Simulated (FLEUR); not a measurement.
# Fixed-spin-moment curve of Fe3Ge with FLEUR, part 2 of 2

Wanted: E(M) for Fe3Ge, with its minima.

FLEUR MaX-R8.1; PBE; all-electron FLAPW, Dirac cores, scalar-relativistic bands.

So far, magnetization (μB): step 2 (the free run) 6.57.

**4. Moment fixed at 6.647 μB**

Two Fermi energies hold the total moment; the run starts from the free run's density.

Input file inp.xml:

```
<?xml version="1.0" encoding="UTF-8" standalone="no"?>
<fleurInput fleurInputVersion="0.39">
   <comment>
      Fe3Ge
   </comment>
   <calculationSetup>
      <cutoffs Kmax="3.6" Gmax="10.8" GmaxXC="10.8" numbands="0"/>
      <scfLoop itmax="120" minDistance="0.00002" maxIterBroyd="15" imix="Anderson" alpha="0.05" precondParam="0.0" spinf="2.0" sdNocoIR="T"/>
      <coreElectrons ctail="T" frcor="F" kcrel="0" coretail_lmax="0"/>
      <xcFunctional name="pbe" relativisticCorrections="F"/>
      <magnetism jspins="2" fixed_moment="6.647"/>
      <soc l_soc="F" theta="0.0" phi="0.0" spav="F"/>
      <expertModes spex="0" secvar="F"/>
      <geometryOptimization l_f="F" forcealpha="1.0" forcemix="BFGS" epsdisp="0.00001" epsforce="0.00001"/>
      <ldaU l_linMix="F" mixParam="0.05" spinf="1.0"/>
   </calculationSetup>
   <cell>
      <bzIntegration valenceElectrons="62.0" mode="hist" fermiSmearingEnergy="0.00183747">
         <kPointListSelection listName="default-1"/>
         <xi:include xmlns:xi="http://www.w3.org/2001/XInclude" href="kpts.xml"> </xi:include>
      </bzIntegration>
      <xi:include xmlns:xi="http://www.w3.org/2001/XInclude" href="sym.xml"> </xi:include>
      <bulkLattice scale="1.0">
         <bravaisMatrix>
            <row-1>    6.9173434617558840     0.0000000000000000     0.0000000000000000</row-1>
            <row-2>    0.0000000000000000     6.9173434617558840     0.0000000000000000</row-2>
            <row-3>    0.0000000000000000     0.0000000000000000     6.9173434617558840</row-3>
         </bravaisMatrix>
      </bulkLattice>
   </cell>
   <atomSpecies>
      <species name="Iron (Fe) 2.800" element="Fe" atomicNumber="26">
         <mtSphere radius="2.38" gridPoints="787" logIncrement="0.016"/>
         <atomicCutoffs lmax="8" lnonsphr="6"/>
         <electronConfig flipSpins="F">
            <coreConfig>(1s1/2) (2s1/2) (2p1/2) (2p3/2)</coreConfig>
            <valenceConfig>(3s1/2) (3p1/2) (3p3/2) (4s1/2) (3d3/2) (3d5/2)</valenceConfig>
            <stateOccupation state="(3d3/2)" spinUp="1.4" spinDown="1.0"/>
            <stateOccupation state="(3d5/2)" spinUp="3.0" spinDown="0.6"/>
         </electronConfig>
         <energyParameters s="4" p="4" d="3" f="4"/>
         <lo type="SCLO" l="0" n="3" eDeriv="0"/>
         <lo type="SCLO" l="1" n="3" eDeriv="0"/>
      </species>
      <species name="Germanium (Ge)" element="Ge" atomicNumber="32">
         <mtSphere radius="2.38" gridPoints="787" logIncrement="0.016"/>
         <atomicCutoffs lmax="8" lnonsphr="6"/>
         <electronConfig flipSpins="F">
            <coreConfig>(1s1/2) (2s1/2) (2p1/2) (2p3/2) (3s1/2) (3p1/2) (3p3/2)</coreConfig>
            <valenceConfig>(4s1/2) (3d3/2) (3d5/2) (4p1/2) (4p3/2)</valenceConfig>
            <stateOccupation state="(4p1/2)" spinUp="0.333333" spinDown="0.333333"/>
            <stateOccupation state="(4p3/2)" spinUp="0.666667" spinDown="0.666667"/>
         </electronConfig>
         <energyParameters s="4" p="4" d="3" f="4"/>
      </species>
   </atomSpecies>
   <atomGroups>
      <atomGroup species="Iron (Fe) 2.800">
         <relPos label="                   1">.0000000000 1.000/2.000 1.000/2.000</relPos>
         <relPos label="                   2">1.000/2.000 1.000/2.000 .0000000000</relPos>
         <relPos label="                   3">1.000/2.000 .0000000000 1.000/2.000</relPos>
         <force calculate="T" relaxXYZ="TTT"/>
      </atomGroup>
      <atomGroup species="Germanium (Ge)">
         <relPos label="                   4">.0000000000 .0000000000 .0000000000</relPos>
         <force calculate="T" relaxXYZ="TTT"/>
      </atomGroup>
   </atomGroups>
   <output dos="F" band="F" slice="F">
      <bandDOS minEnergy="-.5*Htr" maxEnergy="0.5*Htr" sigma="0.015" storeEVData="T"/>
      <plotting iplot="0" polar="F">
         <plot TwoD="T" vec1="  1.0  0.0  0.0" vec2="  0.0  1.0  0.0" vec3="  0.0  0.0  1.0" zero="  0.0  0.0  0.0" file="plot"/>
      </plotting>
      <moessbauerParams electricFieldGradient="F" isomerShift="F" coreHyperfine="F" valenceHyperfine="F"/>
   </output>
</fleurInput>
```

Run with:

```sh
OMP_NUM_THREADS=1 mpirun -n 4 fleur_MPI > fleur.log
```

Log:

```text
[banner, memory and clock lines left out]
Welcome to FLEUR        (www.flapw.de)
      MaX-Release 8.1          (www.max-centre.eu)

 ========== k-point set info ==========
 Selected k-point list: default-1
 k-point list type: mesh
 10 x 10 x 10
 Number of k points: 56

 [... set-up left out ...]
 Iteration:     1   Distance:       0.70943013 me/bohr^3
 Iteration:     2   Distance:       0.67863551 me/bohr^3
 Iteration:     3   Distance:       0.11451215 me/bohr^3
 Iteration:     4   Distance:       0.03132841 me/bohr^3
 Iteration:     5   Distance:       0.01697756 me/bohr^3
 Iteration:     6   Distance:       0.01434920 me/bohr^3
 Iteration:     7   Distance:       0.00533247 me/bohr^3
 Iteration:     8   Distance:       0.00156993 me/bohr^3
 Iteration:     9   Distance:       0.00054370 me/bohr^3
 Iteration:    10   Distance:       0.00037612 me/bohr^3
 Iteration:    11   Distance:       0.00003872 me/bohr^3
 Iteration:    12   Distance:       0.00001410 me/bohr^3

 ********************************************************************
 Run finished successfully
 Stop message:
   all done
 ********************************************************************

--- out.xml (last complete iteration) ---
<iteration numberForCurrentRun="   12" overallNumber="   35">
         [... left out ...]
         <bandgap value="0.0054570356" units="eV"/>
         <sumValenceSingleParticleEnergies value="-21.3019414229" units="Htr"/>
         <bandgap value="0.0008575504" units="eV"/>
         <sumValenceSingleParticleEnergies value="-43.1880607468" units="Htr"/>
         <FermiEnergy value="0.3858686218" units="Htr"/>
         <FixedTotalMoment fermiEnergyUp="0.3870647885" fermiEnergyDown="0.3858686218" units="Htr"/>
         [... left out ...]
         <magneticMomentsInMTSpheres units="muBohr">
            <globalMagMoment atomType="1" vec="0.00000   0.00000   2.29426"/>
            <globalMagMoment atomType="2" vec="0.00000   0.00000  -0.13973"/>
         </magneticMomentsInMTSpheres>
         [... left out ...]
         <totalEnergy value="    -5917.5004752880" units="Htr">
            <sumOfEigenvalues value="    -3408.2802842202">
               <coreElectrons value="-3365.0922234734"/>
               <valenceElectrons value="-43.1880607468"/>
            </sumOfEigenvalues>
         [... left out ...]
            <freeEnergy value="-5917.5014541851"/>
            <extrapolationTo0K value="-5917.5009647365"/>
         </totalEnergy>
         <densityConvergence units="me/bohr^3">
            <chargeDensity spin="1" distance="0.0000059229"/>
            <chargeDensity spin="2" distance="0.0000108965"/>
            <overallChargeDensity distance="0.0000104352"/>
            <spinDensity distance="0.0000140974"/>
         </densityConvergence>
      </iteration>
```

It took 11 s on 4 MPI ranks of AMD EPYC 9R45, shared host; peak memory 0.23 GiB; 43 s of CPU time.

This step gave:

```
magnetization : 6.647 μB
```

Its energy lies +0.4 meV a cell from the free run's.

**5. Moment fixed at 5.539 μB**

Edit inp.xml of step 4 so:

```diff
@@ -10,3 +10,3 @@
       <xcFunctional name="pbe" relativisticCorrections="F"/>
-      <magnetism jspins="2" fixed_moment="6.647"/>
+      <magnetism jspins="2" fixed_moment="5.539"/>
       <soc l_soc="F" theta="0.0" phi="0.0" spav="F"/>
```

Log:

```text
[banner, memory and clock lines left out]
Welcome to FLEUR        (www.flapw.de)
      MaX-Release 8.1          (www.max-centre.eu)

 ========== k-point set info ==========
 Selected k-point list: default-1
 k-point list type: mesh
 10 x 10 x 10
 Number of k points: 56

 [... set-up left out ...]
 Iteration:     1   Distance:       9.54728442 me/bohr^3
 Iteration:     2   Distance:       9.12059952 me/bohr^3
 Iteration:     3   Distance:       1.49660489 me/bohr^3
 Iteration:     4   Distance:       0.65931879 me/bohr^3
 Iteration:     5   Distance:       0.45393008 me/bohr^3
[...]
<sumOfEigenvalues value="    -3408.4981654773">
               <coreElectrons value="-3365.2494552410"/>
               <valenceElectrons value="-43.2487102363"/>
            </sumOfEigenvalues>
         [... left out ...]
            <freeEnergy value="-5917.4960650295"/>
            <extrapolationTo0K value="-5917.4953352566"/>
         </totalEnergy>
         <densityConvergence units="me/bohr^3">
            <chargeDensity spin="1" distance="0.0000033981"/>
            <chargeDensity spin="2" distance="0.0000058743"/>
            <overallChargeDensity distance="0.0000055119"/>
            <spinDensity distance="0.0000078567"/>
         </densityConvergence>
      </iteration>
```

Elapsed: 16 s, on 4 MPI ranks; peak memory 0.23 GiB; 64 s of CPU time.

Numbers from this step:

| Item | Value |
| --- | --- |
| magnetization | 5.539 μB |

Its energy lies +147.0 meV a cell from the free run's.

**6. Moment fixed at 7.755 μB**

Edit inp.xml of step 5 so:

```diff
@@ -10,3 +10,3 @@
       <xcFunctional name="pbe" relativisticCorrections="F"/>
-      <magnetism jspins="2" fixed_moment="5.539"/>
+      <magnetism jspins="2" fixed_moment="7.755"/>
       <soc l_soc="F" theta="0.0" phi="0.0" spav="F"/>
```

Log:

```text
[banner, memory and clock lines left out]
Welcome to FLEUR        (www.flapw.de)
      MaX-Release 8.1          (www.max-centre.eu)

 ========== k-point set info ==========
 Selected k-point list: default-1
 k-point list type: mesh
 10 x 10 x 10
 Number of k points: 56

 [... set-up left out ...]
 Iteration:     1   Distance:      10.23212009 me/bohr^3
 Iteration:     2   Distance:       9.77999238 me/bohr^3
 Iteration:     3   Distance:       1.76618041 me/bohr^3
 Iteration:     4   Distance:       0.46629326 me/bohr^3
 Iteration:     5   Distance:       0.41647232 me/bohr^3
[...]
<sumOfEigenvalues value="    -3408.1005736464">
               <coreElectrons value="-3364.9307250624"/>
               <valenceElectrons value="-43.1698485840"/>
            </sumOfEigenvalues>
         [... left out ...]
            <freeEnergy value="-5917.4966045571"/>
            <extrapolationTo0K value="-5917.4963083095"/>
         </totalEnergy>
         <densityConvergence units="me/bohr^3">
            <chargeDensity spin="1" distance="0.0000053582"/>
            <chargeDensity spin="2" distance="0.0000116858"/>
            <overallChargeDensity distance="0.0000114588"/>
            <spinDensity distance="0.0000141149"/>
         </densityConvergence>
      </iteration>
```

The job ended after 13 s (4 MPI ranks; peak memory 0.25 GiB).

This step gave:

- magnetization: 7.755 μB

Its energy lies +132.4 meV a cell from the free run's.

**7. Moment fixed at 1.108 μB**

Edit inp.xml of step 6 so:

```diff
@@ -10,3 +10,3 @@
       <xcFunctional name="pbe" relativisticCorrections="F"/>
-      <magnetism jspins="2" fixed_moment="7.755"/>
+      <magnetism jspins="2" fixed_moment="1.108"/>
       <soc l_soc="F" theta="0.0" phi="0.0" spav="F"/>
```

Log:

```text
[banner, memory and clock lines left out]
Welcome to FLEUR        (www.flapw.de)
      MaX-Release 8.1          (www.max-centre.eu)

 ========== k-point set info ==========
 Selected k-point list: default-1
 k-point list type: mesh
 10 x 10 x 10
 Number of k points: 56

 [... set-up left out ...]
 Iteration:     1   Distance:      49.37930216 me/bohr^3
 Iteration:     2   Distance:      47.23547370 me/bohr^3
 Iteration:     3   Distance:       5.41146655 me/bohr^3
 Iteration:     4   Distance:       2.82376332 me/bohr^3
 Iteration:     5   Distance:       2.43546362 me/bohr^3
[...]
<sumOfEigenvalues value="    -3408.7716905365">
               <coreElectrons value="-3365.5031148796"/>
               <valenceElectrons value="-43.2685756570"/>
            </sumOfEigenvalues>
         [... left out ...]
            <freeEnergy value="-5917.4521261335"/>
            <extrapolationTo0K value="-5917.4504350621"/>
         </totalEnergy>
         <densityConvergence units="me/bohr^3">
            <chargeDensity spin="1" distance="0.2113024837"/>
            <chargeDensity spin="2" distance="0.1985058441"/>
            <overallChargeDensity distance="0.0392466349"/>
            <spinDensity distance="0.4081253743"/>
         </densityConvergence>
      </iteration>
```

Run time: 93 s. Hardware: 4 MPI ranks; peak memory 0.25 GiB.

The run stopped without converging, so none of its numbers is a property of the system.

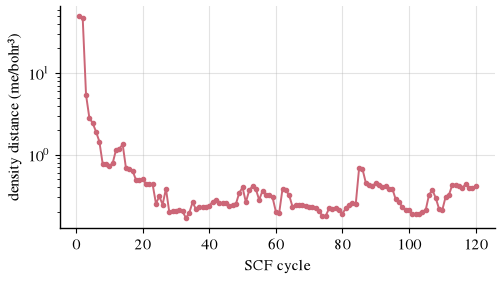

Distance of input and output densities by cycle.

After 120 cycles the density distance stands at 0.41 me/bohr³, above the threshold of 2e-05.

**8. All moments**

The other moments were run in the same way.

The energy over the lowest by total spin moment:

```
total spin moment (μB a cell)  energy over the lowest (meV a cell)
                         0.00                                 1444
                         2.22                                 1077
                         3.32                                  733
                         4.43                                  405
                         5.54                                  147
                         6.57                                    0
                         6.65                                0.386
                         7.75                                  132
                         8.86                                  720
```

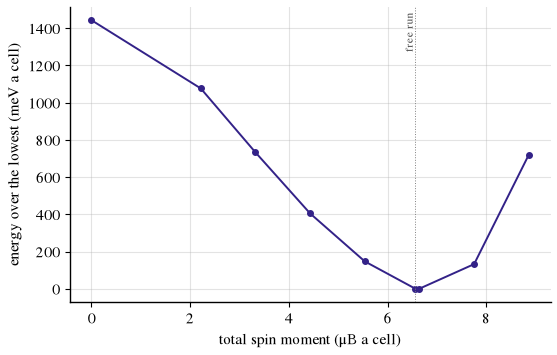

Energy over the lowest against total spin moment.

The moment, largest sphere moment by total spin moment:

```
total spin moment (μB a cell)  moment, largest sphere moment (μB)
                         0.00                                   0
                         2.22                               0.781
                         3.32                                1.15
                         4.43                                1.53
                         5.54                                1.92
                         6.57                                2.27
                         6.65                                2.29
                         7.75                                2.63
                         8.86                                2.93
```

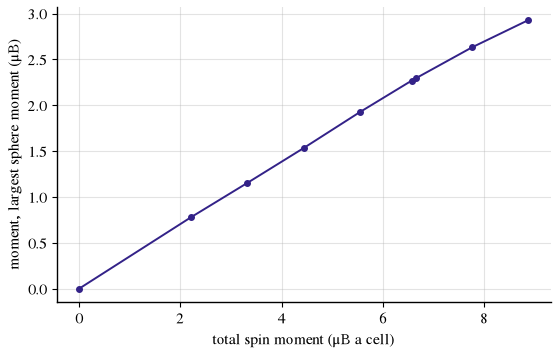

Moment, largest sphere moment against total spin moment.

**9. Summary of results**

```yaml
moment_of_the_free_run: 6.57 μB a cell
moment_of_the_lowest_point: 6.57 μB a cell
energy_of_the_spinless_run: 1444 meV a cell over the lowest
```

The lowest point lies 1444 meV a cell under the spinless run, in free energy at a smearing of 0.05 eV. The point at zero is the spinless run. Opposed orders, which also have no total moment, were not run. The runs at 1.108 μB failed or missed their target, so the curve is unknown there.

[Logs and program files are shortened in this print: banners, set-up blocks, solver, clock and traceback lines can be left out without a mark of their own.]

[Logs are printed without paths, hosts, clocks, repeated set-up lines and the standing remarks that a program may print on its own settings, such as how far it seeks lower states.]

[Hosts, paths, dates, database ids (printed as entryN), source tags and the programs' standing remarks are cut or masked in the printed files.]

[Where a cell is said to come from a database of computed structures, the database is the Materials Project.]
